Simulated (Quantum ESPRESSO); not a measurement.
## GaP (F-43m): converging a phonon run

Which settings are enough for the phonons of GaP (F-43m)?

Program: Quantum ESPRESSO 7.5. Level of theory: DFT LDA, scalar-relativistic, plane waves, PseudoDojo norm-conserving pseudopotentials. Results are calculated unless marked as measured.

Experimental background.

For GaP, zinc blende (literature value (Refs. 34, 36)), “Temperature dependence of the optical phonon reflection band in GaP” (2021, arxiv:2105.06662) quotes earlier work: static dielectric constant (static dielectric constant (paper prints symbol eps_inf but compares …) 11.147 [Literature value printed with the symbol eps_inf, but compared with the static constant …]; Raman mode (TO at Gamma) 367.3 cm⁻¹ at 300 K; infrared mode (TO at Gamma) 366.3 ± 0.3 cm⁻¹ at 300 K.

Report form: the programs' logs are mostly left out.

## 1. Set-up

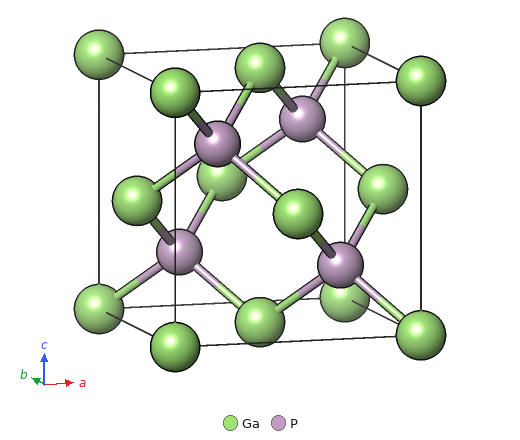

Start, viewed slightly off an axis; gallium green, phosphorus pink. This picture shows the conventional cell, with its axes. Bonds to atoms that aren't drawn are left out. Some periodic images of atoms are drawn too.

As a file:

```
Ga P
1.0
    -2.72525    0.00000    2.72525
     0.00000    2.72525    2.72525
    -2.72525    2.72525    0.00000
Ga P
1 1
Direct
  0.00000 0.00000 0.00000
  0.25000 0.25000 0.25000
```

## 2. A first look

Before anything dear is run, a loose run with smearing shows whether this is a metal and how far the cell is from rest.

probe.in reads:

```
&control
   calculation = 'scf'
   prefix = 'x'
   outdir = './tmp'
   pseudo_dir = './pseudo'
   tprnfor = .true.
   tstress = .true.
   verbosity = 'high'
/
&system
   ibrav = 2
   celldm(1) = 10.29995224
   nat = 2
   ntyp = 2
   ecutwfc = 80.0
   occupations = 'smearing'
   smearing = 'gaussian'
   degauss = 0.01
/
&electrons
   conv_thr = 1.0d-07
   mixing_beta = 0.7
   electron_maxstep = 100
/
ATOMIC_SPECIES
 Ga     69.7230  Ga.upf
 P      30.9738  P.upf
ATOMIC_POSITIONS crystal
 Ga     0.000000000   0.000000000   0.000000000
 P      0.250000000   0.250000000   0.250000000
K_POINTS automatic
 6 6 6 0 0 0
```

Command:

```console
OMP_NUM_THREADS=1 mpirun -n 8 pw.x -nk 8 -in probe.in > probe.out
```

Run time: 4 s. Hardware: 8 MPI ranks of Intel Xeon at 2.70GHz, shared host; 23 s of CPU time.

Numbers from this step:

```yaml
volume_per_atom: 20.24 Å³
pressure: -2.907 GPa
gap_on_the_k_mesh: 1.498 eV
```

A gap of 1.5 eV opens on this mesh, so the crystal is taken as an insulator; the start stands at -2.9 GPa.

## 3. Relaxing the cell and atoms

The harmonic expansion starts where the forces on the atoms vanish, and stress shifts the frequencies, so cell and atoms are relaxed with tight thresholds.

relax.in reads:

```
&control
   calculation = 'vc-relax'
   prefix = 'x'
   outdir = './tmp'
   pseudo_dir = './pseudo'
   tprnfor = .true.
   tstress = .true.
   forc_conv_thr = 2.0d-05
   etot_conv_thr = 1.0d-07
   nstep = 40
/
&system
   ibrav = 2
   celldm(1) = 10.29995224
   nat = 2
   ntyp = 2
   ecutwfc = 80.0
   occupations = 'fixed'
   nbnd = 11
/
&electrons
   conv_thr = 1.0d-11
   mixing_beta = 0.7
   electron_maxstep = 100
/
&ions
/
&cell
   press_conv_thr = 0.2
/
ATOMIC_SPECIES
 Ga     69.7230  Ga.upf
 P      30.9738  P.upf
ATOMIC_POSITIONS crystal
 Ga     0.000000000   0.000000000   0.000000000
 P      0.250000000   0.250000000   0.250000000
K_POINTS automatic
 10 10 10 0 0 0
```

Command:

```console
OMP_NUM_THREADS=1 mpirun -n 8 pw.x -nk 8 -in relax.in > relax.out
```

Wall time 46 s (8 MPI ranks).

Relaxation path:

| step | energy less that of the first step (eV) | largest force (eV/Å) | pressure (GPa) | volume (Å³) |
| --- | --- | --- | --- | --- |
| 1 | 0.0000 | 0.0000 | -2.93 | 40.48 |
| 2 | -0.0088 | 0.0000 | -1.73 | 39.88 |
| 3 | -0.0131 | 0.0000 | 0.11 | 39.04 |
| 4 | -0.0131 | 0.0000 | 0.00 | 39.09 |
| 5 | -0.0131 | 0.0000 | 0.00 | 39.09 |
| 6 | -0.0130 | 0.0000 | -0.02 | 39.09 |

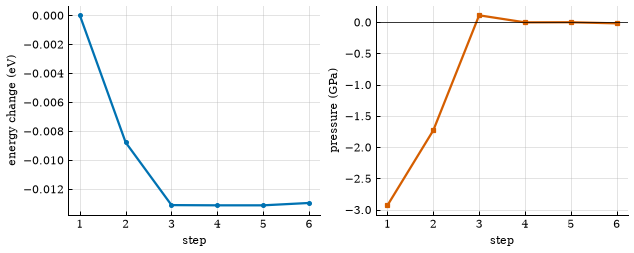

Energy and pressure along the relaxation.

```
conventional cell, symmetrised  before  after  change
                         a (Å)   5.451  5.387  -1.2 %
                         b (Å)   5.451  5.387  -1.2 %
                         c (Å)   5.451  5.387  -1.2 %
              volume (Å³/atom)   20.24  19.54  -3.4 %
```

The relaxed structure:

```
Ga P
1.0
    -2.69367    0.00000    2.69367
     0.00000    2.69367    2.69367
    -2.69367    2.69367    0.00000
Ga P
1 1
Direct
  0.00000 0.00000 0.00000
  0.25000 0.25000 0.25000
```

The last row of the table of steps is pw.x's closing run on a basis chosen anew for the final cell, so its energy can jump.

Numbers from this step:

```yaml
volume_per_atom: 19.54 Å³
pressure: -0.02 GPa
gap_on_the_k_mesh: 1.406 eV
```

The volume changes by -3.4 % from the cell with which this run began.

## 4. Self-consistent run for the response

Perturbation theory inherits every error of the wavefunctions, so the threshold is set near the limit of the arithmetic. With a gap, occupations are fixed, which also allows the response to an electric field.

scf.in reads:

```
&control
   calculation = 'scf'
   prefix = 'x'
   outdir = './tmp'
   pseudo_dir = './pseudo'
   tprnfor = .true.
   tstress = .true.
/
&system
   ibrav = 2
   celldm(1) = 10.18058646
   nat = 2
   ntyp = 2
   ecutwfc = 80.0
   occupations = 'fixed'
   nbnd = 11
/
&electrons
   conv_thr = 1.0d-12
   mixing_beta = 0.7
   electron_maxstep = 100
/
ATOMIC_SPECIES
 Ga     69.7230  Ga.upf
 P      30.9738  P.upf
ATOMIC_POSITIONS crystal
 Ga     0.000000000   0.000000000   0.000000000
 P      0.250000000   0.250000000   0.250000000
K_POINTS automatic
 12 12 12 0 0 0
```

Command:

```console
OMP_NUM_THREADS=1 mpirun -n 8 pw.x -nk 8 -in scf.in > scf.out
```

Run time: 13 s. Hardware: 8 MPI ranks; 99 s of CPU time.

Read from the output:

| Property | Result |
| --- | --- |
| pressure | -0.019 GPa |
| gap on the k-mesh | 1.393 eV |

The cell stands at -0.019 GPa, close enough for phonons.

## 5. Linear response at Γ

At q = 0 one unit cell holds all displacements; symmetry groups them into irreducible representations that are solved one by one. The response to a field gives ε∞ and the Born charges, which polar modes need.

ph.in reads:

```
phonons
&inputph
   prefix = 'x'
   outdir = './tmp'
   fildyn = 'g.dyn'
   tr2_ph = 1.0d-18
   epsil = .true.
/
0.000000000000 0.000000000000 0.000000000000
```

Command:

```console
OMP_NUM_THREADS=1 mpirun -n 8 ph.x -nk 8 -in ph.in > ph.out
```

It took 6.6 min on 8 MPI ranks; 52 min of CPU time.

Read from the output:

```
miss of the charge sum rule                                       : 0.01061 e
largest acoustic frequency at the zone centre before the sum rule : -2.3 cm⁻¹
highest optical zone-centre mode (no LO-TO term)                  : 365.2 cm⁻¹
lowest optical zone-centre mode                                   : 365.2 cm⁻¹
mean high-frequency dielectric constant                           : 10.79
largest Born charge in size (third of the trace)                  : 2.056 e
```

Born charge (rows field, columns displacement), before the sum rule (e), principal values of the symmetric part by kind of site:

```csv
atom,atoms with these values,low,middle,high,mean
Ga1,1,2.05,2.05,2.05,2.05
P2,1,-2.06,-2.06,-2.06,-2.06
```

In full for P2:

```
-2.06  0.00  0.00
 0.00 -2.06  0.00
 0.00  0.00 -2.06
```

High-frequency dielectric tensor:

```
10.79  0.00  0.00
 0.00 10.79  0.00
 0.00  0.00 10.79
```

The acoustic modes at Γ come out as far as 2.3 cm⁻¹ from zero, where they should vanish, a small numerical error; the Born charges miss their sum rule by 0.011 e, which is good.

## 6. Modes with the sum rule

A rigid shift of the crystal must cost nothing, but grids and finite bases break this; the acoustic sum rule is imposed before the matrix is diagonalised again. With Born charges the intensities follow, and the static dielectric tensor.

dynmat.in reads:

```
&input
   fildyn = 'g.dyn'
   asr = 'simple'
   fileig = 'dynmat.eig'
   lperm = .true.
/
```

Command:

```console
dynmat.x -in dynmat.in > dynmat.out
```

Wall time 0.75 s (1 thread).

This step gave:

| Item | Value |
| --- | --- |
| mean static dielectric constant | 12.64 |

Unit eigenvectors of the mass-weighted matrix after the sum rule; no LO-TO term. Modes at Γ, with each element's share of the kinetic energy:

| mode | frequency (cm⁻¹) | symmetry | Ga % | P % |
| --- | --- | --- | --- | --- |
| 1 | 0.0 | acoustic | 69 | 31 |
| 2 | 0.0 | acoustic | 69 | 31 |
| 3 | 0.0 | acoustic | 69 | 31 |
| 4 | 365.2 | T2 | 31 | 69 |
| 5 | 365.2 | T2 | 31 | 69 |
| 6 | 365.2 | T2 | 31 | 69 |

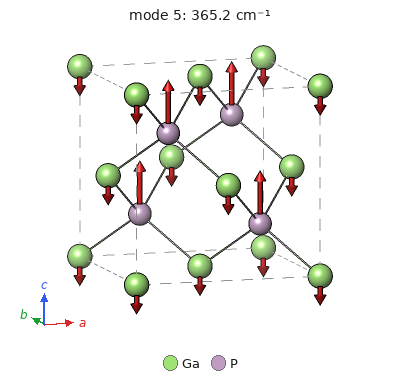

Displacement patterns of mode 5 at Γ; arrows are exaggerated. Bonds to atoms that aren't drawn are left out. Some periodic images of atoms are drawn too.

Degenerate modes summed, no LO-TO term. Infrared lines, with heights relative to the strongest:

```csv
position (cm⁻¹),lines merged,label,"IR intensity, relative"
365,3,T2,100
```

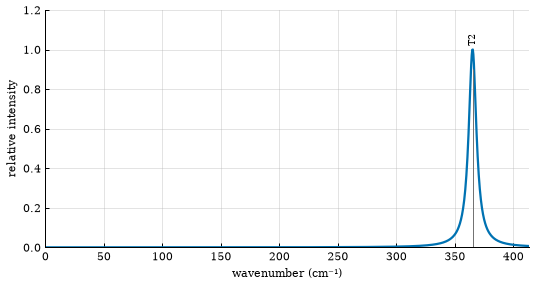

The infrared spectrum, broadened with Lorentzians of width 8 cm⁻¹; bars mark the lines.

Static dielectric tensor (ions relaxed, fixed cell):

```
12.64  0.00  0.00
 0.00 12.64  0.00
 0.00  0.00 12.64
```

The rule moves no optical mode by more than 0.1 cm⁻¹.

## 7. Modes along a direction of q (1 0 0)

A longitudinal polar mode sets up a macroscopic field that stiffens it; the term hangs on the direction from which q goes to zero.

dynmat.in reads:

```
&input
   fildyn = 'g.dyn'
   asr = 'simple'
   fileig = 'dynmat.eig'
   q(1) = 1.0
   q(2) = 0.0
   q(3) = 0.0
/
```

Command:

```console
dynmat.x -in dynmat.in > dynmat.out
```

Elapsed: 0.69 s, on 1 thread.

Read from the output:

```yaml
highest_mode_moved_by_the_lo_to_term: 395.3 cm⁻¹
```

Zone-centre frequencies as printed; negative means imaginary. Modes:

```
mode  frequency (cm⁻¹)
   1                 0
   2                 0
   3                 0
   4             365.2
   5             365.2
   6             395.3
```

The field moves one mode, from 365 to 395 cm⁻¹; the others stay.

## 8. Ground state, cutoff 28 Ry

Energy, stress and frequencies converge at unlike rates, so the cutoff is scanned on the frequencies themselves.

Edit scf.in of step 4 so:

```diff
@@ -13,3 +13,3 @@
    ntyp = 2
-   ecutwfc = 80.0
+   ecutwfc = 28.0
    occupations = 'fixed'
```

Command:

```console
OMP_NUM_THREADS=1 mpirun -n 8 pw.x -nk 8 -in scf.in > scf.out
```

Run time: 3.5 s. Hardware: 8 MPI ranks; 25 s of CPU time.

## 9. Zone-centre response, cutoff 28 Ry

It starts from a fresh copy of the ground state of step 8.

Edit ph.in of step 5 so:

```diff
@@ -4,3 +4,3 @@
    outdir = './tmp'
-   fildyn = 'g.dyn'
+   fildyn = 's.dyn'
    tr2_ph = 1.0d-18
```

Command:

```console
OMP_NUM_THREADS=1 mpirun -n 8 ph.x -nk 8 -in ph.in > ph.out
```

Elapsed: 38 s, on 8 MPI ranks; 5.1 min of CPU time.

## 10. Self-consistent run for the response, cutoff 40 Ry

Edit scf.in of step 8 so:

```diff
@@ -13,3 +13,3 @@
    ntyp = 2
-   ecutwfc = 28.0
+   ecutwfc = 40.0
    occupations = 'fixed'
```

Command:

```console
OMP_NUM_THREADS=1 mpirun -n 8 pw.x -nk 8 -in scf.in > scf.out
```

The job ended after 5.8 s (8 MPI ranks; 43 s of CPU time).

## 11. Linear response at Γ, cutoff 40 Ry

It starts from a fresh copy of the ground state of step 10.

ph.in is that of step 9.

Command:

```console
OMP_NUM_THREADS=1 mpirun -n 8 ph.x -nk 8 -in ph.in > ph.out
```

Run time: 90 s. Hardware: 8 MPI ranks.

## 12. Ground state, cutoff 52 Ry

Edit scf.in of step 10 so:

```diff
@@ -13,3 +13,3 @@
    ntyp = 2
-   ecutwfc = 40.0
+   ecutwfc = 52.0
    occupations = 'fixed'
```

Command:

```console
OMP_NUM_THREADS=1 mpirun -n 8 pw.x -nk 8 -in scf.in > scf.out
```

Elapsed: 8.3 s, on 8 MPI ranks; 58 s of CPU time.

## 13. Linear response at Γ, cutoff 52 Ry

It starts from a fresh copy of the ground state of step 12.

ph.in is that of step 11.

Command:

```console
OMP_NUM_THREADS=1 mpirun -n 8 ph.x -nk 8 -in ph.in > ph.out
```

Run time: 2.5 min. Hardware: 8 MPI ranks; 20 min of CPU time.

## 14. Ground state, cutoff 64 Ry

Edit scf.in of step 12 so:

```diff
@@ -13,3 +13,3 @@
    ntyp = 2
-   ecutwfc = 52.0
+   ecutwfc = 64.0
    occupations = 'fixed'
```

Command:

```console
OMP_NUM_THREADS=1 mpirun -n 8 pw.x -nk 8 -in scf.in > scf.out
```

Elapsed: 10 s, on 8 MPI ranks; 78 s of CPU time.

## 15. Linear response at Γ, cutoff 64 Ry

It starts from a fresh copy of the ground state of step 14.

ph.in is that of step 13.

Command:

```console
OMP_NUM_THREADS=1 mpirun -n 8 ph.x -nk 8 -in ph.in > ph.out
```

It took 3.3 min on 8 MPI ranks; 26 min of CPU time.

The highest optical mode without the LO-TO term lies at 365.1 cm⁻¹, -0.5 from the run before.

## 16. Zone-centre response, cutoff 80 Ry

It starts from a fresh copy of the ground state of step 4.

ph.in is that of step 15.

Run time: 5.6 min. Hardware: 8 MPI ranks; 45 min of CPU time.

The highest optical mode without the LO-TO term lies at 365.2 cm⁻¹, +0.1 from the run before.

## 17. Self-consistent run for the response, cutoff 100 Ry

Edit scf.in of step 14 so:

```diff
@@ -13,3 +13,3 @@
    ntyp = 2
-   ecutwfc = 64.0
+   ecutwfc = 100.0
    occupations = 'fixed'
```

Command:

```console
OMP_NUM_THREADS=1 mpirun -n 8 pw.x -nk 8 -in scf.in > scf.out
```

The job ended after 19 s (8 MPI ranks; 2.4 min of CPU time).

## 18. Zone-centre response, cutoff 100 Ry

It starts from a fresh copy of the ground state of step 17.

ph.in is that of step 16.

Command:

```console
OMP_NUM_THREADS=1 mpirun -n 8 ph.x -nk 8 -in ph.in > ph.out
```

Run time: 5.6 min. Hardware: 8 MPI ranks; 45 min of CPU time.

The highest optical mode without the LO-TO term lies at 365.2 cm⁻¹, +0.0 from the run before.

## 19. The series together: ecutwfc

No sum rule. Series, by row:

| ecutwfc (Ry) | mode 1 (cm⁻¹) | mode 2 (cm⁻¹) | mode 3 (cm⁻¹) | mode 4 (cm⁻¹) | mode 5 (cm⁻¹) | mode 6 (cm⁻¹) | mean ε∞ | pressure (GPa) | CPU time (s) |
| --- | --- | --- | --- | --- | --- | --- | --- | --- | --- |
| 28 | -5.37 | -5.37 | -5.37 | 288.6 | 288.6 | 288.6 | 24.17 | -1155 | 330.1 |
| 40 | 2.31 | 2.31 | 2.31 | 368.1 | 368.1 | 368.1 | 11.39 | -546.1 | 750.8 |
| 52 | -3.13 | -3.13 | -3.13 | 365.6 | 365.6 | 365.6 | 10.84 | -121.2 | 1241 |
| 64 | -2.38 | -2.38 | -2.38 | 365.1 | 365.1 | 365.1 | 10.79 | -10.39 | 1636 |
| 80 | -2.3 | -2.3 | -2.3 | 365.2 | 365.2 | 365.2 | 10.79 | -0.02 | 2782 |
| 100 | 2.76 | 2.76 | 2.76 | 365.2 | 365.2 | 365.2 | 10.79 | 0.01 | 2836 |

Shifts of the modes along the series. The frequency less that of the tightest run, optical mode 1 by ecutwfc:

```csv
ecutwfc (Ry),"frequency less that of the tightest run, optical mode 1 (cm⁻¹)"
28.0,-76.6
40.0,2.89
52.0,0.4
64.0,-0.07
80.0,-0.02
100.0,0
```

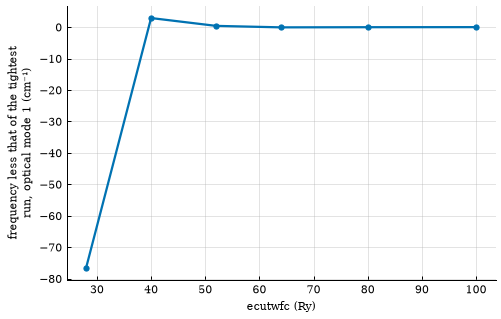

Frequency less that of the tightest run, optical mode 1, plotted against ecutwfc.

The loosest runs are far off; in its optical modes the run next to the reference lies 0.02 cm⁻¹ from it.

## 20. Ground state, k mesh 2×2×2

Edit scf.in of step 17 so:

```diff
@@ -13,3 +13,3 @@
    ntyp = 2
-   ecutwfc = 100.0
+   ecutwfc = 80.0
    occupations = 'fixed'
@@ -29,2 +29,2 @@
 K_POINTS automatic
- 12 12 12 0 0 0
+ 2 2 2 0 0 0
```

Command:

```console
OMP_NUM_THREADS=1 mpirun -n 8 pw.x -nk 2 -in scf.in > scf.out
```

Elapsed: 2.3 s, on 8 MPI ranks.

## 21. Linear response at Γ, k mesh 2×2×2

The response is a sum over the zone, so the k mesh is scanned at a fixed cell.

It starts from a fresh copy of the ground state of step 20.

ph.in is that of step 18.

Command:

```console
OMP_NUM_THREADS=1 mpirun -n 8 ph.x -nk 2 -in ph.in > ph.out
```

The job ended after 32 s (8 MPI ranks; 4.2 min of CPU time).

## 22. Self-consistent run for the response, k mesh 3×3×3

Edit scf.in of step 20 so:

```diff
@@ -29,2 +29,2 @@
 K_POINTS automatic
- 2 2 2 0 0 0
+ 3 3 3 0 0 0
```

Command:

```console
OMP_NUM_THREADS=1 mpirun -n 8 pw.x -nk 4 -in scf.in > scf.out
```

It took 2.5 s on 8 MPI ranks; 17 s of CPU time.

## 23. Zone-centre response, k mesh 3×3×3

It starts from a fresh copy of the ground state of step 22.

ph.in is that of step 21.

Command:

```console
OMP_NUM_THREADS=1 mpirun -n 8 ph.x -nk 4 -in ph.in > ph.out
```

It took 33 s on 8 MPI ranks; 4.3 min of CPU time.

## 24. Ground state, k mesh 4×4×4

Edit scf.in of step 22 so:

```diff
@@ -29,2 +29,2 @@
 K_POINTS automatic
- 3 3 3 0 0 0
+ 4 4 4 0 0 0
```

Command:

```console
OMP_NUM_THREADS=1 mpirun -n 8 pw.x -nk 8 -in scf.in > scf.out
```

Wall time 3.6 s (8 MPI ranks).

## 25. Zone-centre response, k mesh 4×4×4

It starts from a fresh copy of the ground state of step 24.

ph.in is that of step 23.

Command:

```console
OMP_NUM_THREADS=1 mpirun -n 8 ph.x -nk 8 -in ph.in > ph.out
```

Elapsed: 55 s, on 8 MPI ranks.

## 26. Self-consistent run for the response, k mesh 6×6×6

Edit scf.in of step 24 so:

```diff
@@ -29,2 +29,2 @@
 K_POINTS automatic
- 4 4 4 0 0 0
+ 6 6 6 0 0 0
```

Command:

```console
OMP_NUM_THREADS=1 mpirun -n 8 pw.x -nk 8 -in scf.in > scf.out
```

The job ended after 5 s (8 MPI ranks; 37 s of CPU time).

## 27. Zone-centre response, k mesh 6×6×6

It starts from a fresh copy of the ground state of step 26.

ph.in is that of step 25.

Command:

```console
OMP_NUM_THREADS=1 mpirun -n 8 ph.x -nk 8 -in ph.in > ph.out
```

The job ended after 85 s (8 MPI ranks).

## 28. Ground state, k mesh 8×8×8

Edit scf.in of step 26 so:

```diff
@@ -29,2 +29,2 @@
 K_POINTS automatic
- 6 6 6 0 0 0
+ 8 8 8 0 0 0
```

Command:

```console
OMP_NUM_THREADS=1 mpirun -n 8 pw.x -nk 8 -in scf.in > scf.out
```

The job ended after 7.4 s (8 MPI ranks).

## 29. Linear response at Γ, k mesh 8×8×8

It starts from a fresh copy of the ground state of step 28.

ph.in is that of step 27.

Command:

```console
OMP_NUM_THREADS=1 mpirun -n 8 ph.x -nk 8 -in ph.in > ph.out
```

It took 2 min on 8 MPI ranks.

## 30. Zone-centre response, k mesh 12×12×12

It starts from a fresh copy of the ground state of step 4.

ph.in is that of step 29.

It took 4.6 min on 8 MPI ranks.

The highest optical mode without the LO-TO term lies at 365.2 cm⁻¹, -0.1 from the run before.

## 31. Self-consistent run for the response, k mesh 16×16×16

Edit scf.in of step 28 so:

```diff
@@ -29,2 +29,2 @@
 K_POINTS automatic
- 8 8 8 0 0 0
+ 16 16 16 0 0 0
```

Command:

```console
OMP_NUM_THREADS=1 mpirun -n 8 pw.x -nk 8 -in scf.in > scf.out
```

Wall time 26 s (8 MPI ranks); 3.4 min of CPU time.

## 32. Zone-centre response, k mesh 16×16×16

It starts from a fresh copy of the ground state of step 31.

ph.in is that of step 30.

Command:

```console
OMP_NUM_THREADS=1 mpirun -n 8 ph.x -nk 8 -in ph.in > ph.out
```

Elapsed: 9 min, on 8 MPI ranks.

The highest optical mode without the LO-TO term lies at 365.2 cm⁻¹, +0.0 from the run before.

## 33. The series together: k divisions

No sum rule. Series, by row:

| k divisions (longest) | mode 1 (cm⁻¹) | mode 2 (cm⁻¹) | mode 3 (cm⁻¹) | mode 4 (cm⁻¹) | mode 5 (cm⁻¹) | mode 6 (cm⁻¹) | mean ε∞ | pressure (GPa) | CPU time (s) |
| --- | --- | --- | --- | --- | --- | --- | --- | --- | --- |
| 2 | 2.38 | 2.38 | 2.38 | 381.6 | 381.6 | 381.6 | 63.97 | 7.28 | 268.9 |
| 3 | 1.49 | 1.49 | 1.49 | 371.8 | 371.8 | 371.8 | 30.93 | 1.64 | 277 |
| 4 | 1.89 | 1.89 | 1.89 | 367.8 | 367.8 | 367.8 | 20.27 | 0.43 | 460.2 |
| 6 | 1.97 | 1.97 | 1.97 | 365.6 | 365.6 | 365.6 | 13.44 | 0.01 | 714.4 |
| 8 | 3.29 | 3.29 | 3.29 | 365.3 | 365.3 | 365.3 | 11.59 | -0.02 | 1005 |
| 12 | -2.3 | -2.3 | -2.3 | 365.2 | 365.2 | 365.2 | 10.79 | -0.02 | 2296 |
| 16 | 2.69 | 2.69 | 2.69 | 365.2 | 365.2 | 365.2 | 10.69 | -0.02 | 4528 |

Shifts of the modes along the series. Frequency less that of the tightest run, optical mode 1 against k divisions:

| k divisions | frequency less that of the tightest run, optical mode 1 (cm⁻¹) |
| --- | --- |
| 2.00 | 16.4 |
| 3.00 | 6.6 |
| 4.00 | 2.68 |
| 6.00 | 0.48 |
| 8.00 | 0.12 |
| 12.00 | 0 |
| 16.00 | 0 |

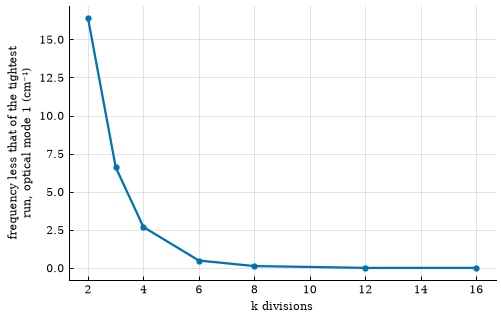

Frequency less that of the tightest run, optical mode 1 against k divisions.

The optical modes lie up to 16.4 cm⁻¹ from the reference run of the series, and 0.00 cm⁻¹ in the run next to it. These are the frequencies of ph.x before the sum rule.

## 34. Ground state, ecutrho 320 Ry

Edit scf.in of step 31 so:

```diff
@@ -29,2 +29,2 @@
 K_POINTS automatic
- 16 16 16 0 0 0
+ 12 12 12 0 0 0
```

Command:

```console
OMP_NUM_THREADS=1 mpirun -n 8 pw.x -nk 8 -in scf.in > scf.out
```

The job ended after 12 s (8 MPI ranks; 90 s of CPU time).

(Continued in part 2 of 2.)

[Host names and launcher messages were left out of these logs when they were recorded.]

[Logs are printed without paths, hosts, clocks, repeated set-up lines and the standing remarks that a program may print on its own settings, such as how far it seeks lower states.]

[Hosts, paths, dates, database ids (printed as entryN), source tags and the programs' standing remarks are cut or masked in the printed files.]
